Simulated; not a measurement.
# CH9N3OSn: a spread of methods and bases, part 2 of 2

Gaussian basis; the settings change from run to run.

### 6 wB97M-V/x2c-TZVPPall

in.yaml

```yaml
crystal:
  periodic: [false, false, false]
  atoms:
    - {symbol: C, position_ang: [-0.573402, -1.351645, 1.876893]}
    - {symbol: O, position_ang: [-0.069840, -1.426622, 0.564920]}
    - {symbol: Sn, position_ang: [0.210254, 0.202218, -0.483168]}
    - {symbol: N, position_ang: [1.626640, -0.379429, -1.796417]}
    - {symbol: N, position_ang: [0.930551, 1.650275, 0.699772]}
    - {symbol: N, position_ang: [-1.614569, 0.795479, -1.113343]}
    - {symbol: H, position_ang: [-0.461845, -2.334981, 2.343925]}
    - {symbol: H, position_ang: [-1.639555, -1.089278, 1.893883]}
    - {symbol: H, position_ang: [-0.033010, -0.620769, 2.491610]}
    - {symbol: H, position_ang: [1.377802, -0.215740, -2.763460]}
    - {symbol: H, position_ang: [1.828507, -1.367013, -1.692382]}
    - {symbol: H, position_ang: [1.845978, 1.987152, 0.437347]}
    - {symbol: H, position_ang: [0.311612, 2.433453, 0.852880]}
    - {symbol: H, position_ang: [-1.612339, 1.603655, -1.721678]}
    - {symbol: H, position_ang: [-2.148685, 0.062343, -1.561581]}
basis:
  gaussian: {orbitals: x2c-TZVPPall}
hamiltonian: {xc: {name: wB97M-V}}
output: {forces: true}
```

Command:

```console
$ dft run in.yaml --threads 4 --pin off --events-out ev --progress --plain --max-ram 11315MiB
```

Standard output, shortened:

```text
Functional definition: wB97M-V
  name "wB97M-V"
  cite "Mardirossian & Head-Gordon, J. Chem. Phys. 144, 214110 (2016) doi:10.1063/1.4952647"
  cite "Becke, J. Chem. Phys. 107, 8554 (1997) doi:10.1063/1.475007"
  cite "Vydrov & Van Voorhis, J. Chem. Phys. 133, 244103 (2010) doi:10.1063/1.3521275"
  # Of w^i u^j: cxij and so on, Table III.
[...]
  gx(w, u) = 1 - cx + cx01*u + cx10*w
  gss(w, u) = css00 + css04*u^4 + css10*w + css20*w^2 + css43*w^4*u^3
  gos(w, u) = cos00 + cos10*w + (cos20 + cos21*u)*w^2 + (cos60 + cos61*u)*w^6
[...]
      + integral(e_c_pw_mod_opposite_spin*gos(b97_w_opposite, b97_u_opposite)) + vv10(b, c)
1963 factors; their error is unknown
429 factors; integrals over basis functions are off by at most 8.6e-6 eV
[...]
Atom 5 at    -1.614569     0.795479    -1.113343 Å, force    -0.013186    -0.006770    -0.061564 eV/Å
Atom 6 at    -0.461845    -2.334981     2.343925 Å, force    -0.017270     0.097210    -0.031395 eV/Å
Atom 7 at    -1.639555    -1.089278     1.893883 Å, force     0.094779    -0.019830    -0.008694 eV/Å
Atom 8 at    -0.033010    -0.620769     2.491610 Å, force    -0.043030    -0.058240    -0.058992 eV/Å
Atom 9 at     1.377802    -0.215740    -2.763460 Å, force     0.033738    -0.026471     0.032336 eV/Å
Atom 10 at     1.828507    -1.367013    -1.692382 Å, force     0.001507     0.044351    -0.021198 eV/Å
Atom 11 at     1.845978     1.987152     0.437347 Å, force    -0.037340     0.005628     0.027530 eV/Å
Atom 12 at     0.311612     2.433453     0.852880 Å, force     0.042394    -0.016071     0.004712 eV/Å
Atom 13 at    -1.612339     1.603655    -1.721678 Å, force    -0.028823    -0.034113     0.021859 eV/Å
Atom 14 at    -2.148685     0.062343    -1.561581 Å, force     0.002407     0.047661     0.008260 eV/Å
Dipole moment:    -0.128029     0.282422    -0.442969 e Å
```

Run time: 35 s. Hardware: 4 threads of Arm Neoverse V1, shared host; peak memory 1.9 GiB.

Largest force 0.347 eV/Å, dipole 2.60 D.

### 7 wPBEh/def2-mTZVP

Edit in.yaml of step 6 so:

```diff
@@ -19,4 +19,3 @@
 basis:
-  gaussian: {orbitals: x2c-TZVPPall}
-hamiltonian: {xc: {name: wB97M-V}}
-output: {forces: true}
+  gaussian: {orbitals: def2-mTZVP}
+hamiltonian: {xc: {name: wPBEh}}
```

Same command.

Standard output, shortened:

```text
Functional definition: wPBEh
  name "wPBEh"
  cite "Heyd, Scuseria & Ernzerhof, J. Chem. Phys. 118, 8207 (2003) doi:10.1063/1.1564060"
  cite "Krukau, Vydrov, Izmaylov & Scuseria, J. Chem. Phys. 125, 224106 (2006) doi:10.1063/1.2404663"
  cite "Heyd & Scuseria, J. Chem. Phys. 120, 7274 (2004) doi:10.1063/1.1668634"
  cite "Ernzerhof & Perdew, J. Chem. Phys. 109, 3313 (1998) doi:10.1063/1.476928"
  cite "Perdew, Burke & Ernzerhof, Phys. Rev. Lett. 77, 3865 (1996) doi:10.1103/PhysRevLett.77.3865"
  parent pbe
[...]
1574 factors; their error is unknown
172 factors; integrals over basis functions are off by at most 2.7e-7 eV
[...]
mean field -13527.27058155 eV, -497.1180247587 hartree, gradient 2.4e-5 eV, S^2 0.000000; 0 other end points of the search recorded, 0 dependent functions left out
reference -13527.27064090 eV, -497.1180269398 hartree; 33, 33 occupied and 130, 130 virtual orbitals, 1574 factors
Total energy: -13527.27064090 eV, -497.1180269398 hartree
```

Wall time 3.4 s (4 threads of Arm Neoverse V1, shared host).

### 8 PBE-QIDH/def2-TZVPP

This run has charge -1, multiplicity 2.

Edit in.yaml of step 7 so:

```diff
@@ -19,3 +19,5 @@
 basis:
-  gaussian: {orbitals: def2-mTZVP}
-hamiltonian: {xc: {name: wPBEh}}
+  gaussian: {orbitals: def2-TZVPP}
+total_charge: -1
+magnetization: {spin_polarized: true, initial_magnetization: 1}
+hamiltonian: {xc: {name: PBE-QIDH}}
```

The command is unchanged.

Standard output, shortened:

```text
Functional definition: PBE-QIDH
  name "PBE-QIDH"
  cite "Brémond, Sancho-García, Pérez-Jiménez & Adamo, J. Chem. Phys. 141, 031101 (2014) doi:10.1063/1.4890314"
  cite "Perdew, Burke & Ernzerhof, Phys. Rev. Lett. 77, 3865 (1996) doi:10.1103/PhysRevLett.77.3865"
[...]
2134 factors; integrals over basis functions are off by at most 1.3e-3 eV
[...]
mean field -13506.06542764 eV, -496.3387497257 hartree, gradient 5.5e-6 eV, S^2 0.754891; 4 other end points of the search recorded, 0 dependent functions left out
9 core orbitals not correlated: weight in the atoms' cores, before any rotation towards them, 1.000 or more for the frozen orbitals, at most 0.000 for the correlated occupied ones
reference -13506.06544865 eV, -496.3387504980 hartree; 25, 24 occupied and 297, 298 virtual orbitals, 2134 factors
second order -43.67333894 eV of doubles, -0.00000000 eV of singles
Total energy: -13520.62322830 eV, -496.8737390324 hartree
```

Run time: 40 s. Hardware: 4 threads of Arm Neoverse V1, shared host; peak memory 1.4 GiB.

⟨S²⟩ 0.755.

### 9 B3LYP5/x2c-TZVPPall

Options: charge -1, multiplicity 2.

Edit in.yaml of step 8 so:

```diff
@@ -19,5 +19,6 @@
 basis:
-  gaussian: {orbitals: def2-TZVPP}
+  gaussian: {orbitals: x2c-TZVPPall}
 total_charge: -1
 magnetization: {spin_polarized: true, initial_magnetization: 1}
-hamiltonian: {xc: {name: PBE-QIDH}}
+hamiltonian: {xc: {name: B3LYP5}}
+output: {forces: true}
```

Launched as before.

Standard output, shortened:

```text
Functional definition: B3LYP5
  name "B3LYP5"
  cite "Stephens, Devlin, Chabalowski & Frisch, J. Phys. Chem. 98, 11623 (1994) doi:10.1021/j100096a001"
  cite "Becke, Phys. Rev. A 38, 3098 (1988) doi:10.1103/PhysRevA.38.3098"
  cite "Lee, Yang & Parr, Phys. Rev. B 37, 785 (1988) doi:10.1103/PhysRevB.37.785"
  cite "Vosko, Wilk & Nusair, Can. J. Phys. 58, 1200 (1980) doi:10.1139/p80-159"
[...]
1968 factors; their error is unknown
[...]
mean field -175775.85962312 eV, -6459.6436959927 hartree, gradient 5.4e-5 eV, S^2 0.751358; 0 other end points of the search recorded, 0 dependent functions left out
[...]
reference -175775.85996944 eV, -6459.6437087199 hartree; 48, 47 occupied and 293, 294 virtual orbitals, 1968 factors
Total energy: -175775.85996944 eV, -6459.6437087199 hartree
Relativity: scalar
[...]
Atom 5 at    -1.614569     0.795479    -1.113343 Å, force    -1.370954     0.353735     0.304937 eV/Å
Atom 6 at    -0.461845    -2.334981     2.343925 Å, force    -0.036122    -0.078867     0.133277 eV/Å
Atom 7 at    -1.639555    -1.089278     1.893883 Å, force    -0.060782     0.046148     0.057303 eV/Å
Atom 8 at    -0.033010    -0.620769     2.491610 Å, force    -0.024510     0.048780     0.046435 eV/Å
Atom 9 at     1.377802    -0.215740    -2.763460 Å, force    -0.180595     0.051862    -0.322359 eV/Å
Atom 10 at     1.828507    -1.367013    -1.692382 Å, force     0.106951    -0.391506    -0.080546 eV/Å
Atom 11 at     1.845978     1.987152     0.437347 Å, force     0.235566     0.168284    -0.108552 eV/Å
Atom 12 at     0.311612     2.433453     0.852880 Å, force    -0.165769     0.296971    -0.012617 eV/Å
Atom 13 at    -1.612339     1.603655    -1.721678 Å, force     0.070344     0.316582    -0.324205 eV/Å
Atom 14 at    -2.148685     0.062343    -1.561581 Å, force    -0.228013    -0.285851    -0.291436 eV/Å
Dipole moment:    -0.057757    -0.099384     0.118519 e Å
```

It took 27 s on 4 threads of Arm Neoverse V1, shared host; peak memory 1.8 GiB.

Largest force 1.617 eV/Å, ⟨S²⟩ 0.751.

### 10 r2SCANh/x2c-TZVPPall

Edit in.yaml of step 9 so:

```diff
@@ -20,5 +20,3 @@
   gaussian: {orbitals: x2c-TZVPPall}
-total_charge: -1
-magnetization: {spin_polarized: true, initial_magnetization: 1}
-hamiltonian: {xc: {name: B3LYP5}}
+hamiltonian: {xc: {name: r2SCANh}}
 output: {forces: true}
```

The command is unchanged.

Standard output, shortened:

```text
Functional definition: r2SCANh
  name "r2SCANh"
  cite "Bursch, Neugebauer, Ehlert & Grimme, J. Chem. Phys. 156, 134105 (2022) doi:10.1063/5.0086040"
  cite "Furness, Kaplan, Ning, Perdew & Sun, J. Phys. Chem. Lett. 11, 8208 (2020) doi:10.1021/acs.jpclett.0c02405"
  cite "Furness, Kaplan, Ning, Perdew & Sun, J. Phys. Chem. Lett. 11, 9248 (2020) doi:10.1021/acs.jpclett.0c03077"
  parent r2scan
[...]
1948 factors; their error is unknown
[...]
mean field -175780.19549166 eV, -6459.8030362225 hartree, gradient 1.9e-5 eV, S^2 0.000000; 0 other end points of the search recorded, 0 dependent functions left out
[...]
reference -175780.19550486 eV, -6459.8030367077 hartree; 47, 47 occupied and 294, 294 virtual orbitals, 1948 factors
Total energy: -175780.19550486 eV, -6459.8030367077 hartree
Relativity: scalar
[...]
Atom 5 at    -1.614569     0.795479    -1.113343 Å, force    -0.143790     0.044137    -0.037978 eV/Å
Atom 6 at    -0.461845    -2.334981     2.343925 Å, force    -0.010765     0.076697    -0.035909 eV/Å
Atom 7 at    -1.639555    -1.089278     1.893883 Å, force     0.072503    -0.017757    -0.003977 eV/Å
Atom 8 at    -0.033010    -0.620769     2.491610 Å, force    -0.037331    -0.052843    -0.045155 eV/Å
Atom 9 at     1.377802    -0.215740    -2.763460 Å, force     0.015087    -0.045246     0.074833 eV/Å
Atom 10 at     1.828507    -1.367013    -1.692382 Å, force    -0.032908     0.070441    -0.034862 eV/Å
Atom 11 at     1.845978     1.987152     0.437347 Å, force    -0.087803     0.001783     0.014944 eV/Å
Atom 12 at     0.311612     2.433453     0.852880 Å, force     0.069041    -0.044033    -0.027103 eV/Å
Atom 13 at    -1.612339     1.603655    -1.721678 Å, force    -0.010791    -0.077330     0.024340 eV/Å
Atom 14 at    -2.148685     0.062343    -1.561581 Å, force     0.043876     0.070050     0.004013 eV/Å
Dipole moment:    -0.121395     0.281864    -0.433186 e Å
```

Wall time 22 s (4 threads of Arm Neoverse V1, shared host); peak memory 1.5 GiB.

Largest force 0.228 eV/Å, dipole 2.55 D.

### 11 All runs side by side

| level | charge | multiplicity | geometry | functions | energy (eV) | time |
| --- | --- | --- | --- | --- | --- | --- |
| r2SCANh/def2-TZVPP | 0 | 1 | shaken | 331 | -13530.445 | 18 s |
| r2SCAN/STO-3G | 0 | 3 | relaxed | 61 | -169917.723 | 32 s |
| HSE06/def2-SVPD | 0 | 1 | relaxed | 207 | -13518.791 | 9 s |
| SPW92/def2-SVPD | 0 | 1 | relaxed | 207 | -13456.186 | 1.7 s |
| wB97M-V/x2c-TZVPPall | 0 | 1 | relaxed | 341 | -175770.093 | 35 s |
| wPBEh/def2-mTZVP | 0 | 1 | relaxed | 163 | -13527.271 | 3.4 s |
| PBE-QIDH/def2-TZVPP | -1 | 2 | relaxed | 331 | -13520.623 | 40 s |
| B3LYP5/x2c-TZVPPall | -1 | 2 | relaxed | 341 | -175775.860 | 27 s |
| r2SCANh/x2c-TZVPPall | 0 | 1 | relaxed | 341 | -175780.196 | 22 s |

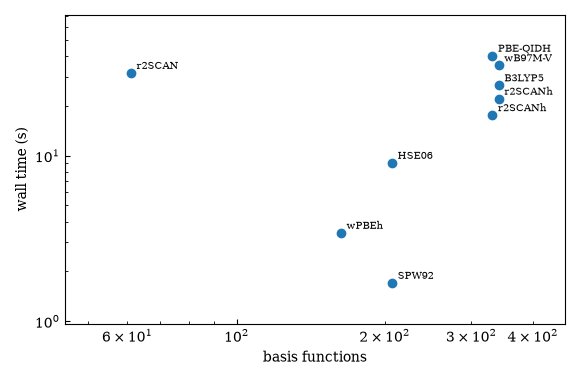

Wall time against the number of basis functions (shared host).

### 12 Results

What follows sums up all 2 parts.

```
                                         quantity                      value
                                             runs                          9
                                         quickest     SPW92/def2-SVPD, 1.7 s
                                          slowest  PBE-QIDH/def2-TZVPP, 40 s
spread of total energies, same state and geometry                162324.0 eV
                  dipole, same state and geometry             2.54 to 2.60 D
```

**Reading.** PBE-QIDH/def2-TZVPP took 24 times as long as SPW92/def2-SVPD. The jobs differ in tasks and options as well as level. Total energies at one charge and spin differ by 162324 eV between levels, so only differences within one level mean anything. Some of these runs are scalar-relativistic and others not, which shifts the totals of all-electron atoms past neon by several eV an atom and more; core potentials, where a basis has them, take the core out of the total altogether. At the PBE0-D4/def2-TZVP geometry and in the same state, the sound runs without point charges leave forces up to 0.59 eV/Å (HSE06/def2-SVPD), against 13.3 eV/Å where the atoms were moved. At that geometry and state the dipole changes by 2 % between the lowest and highest value.
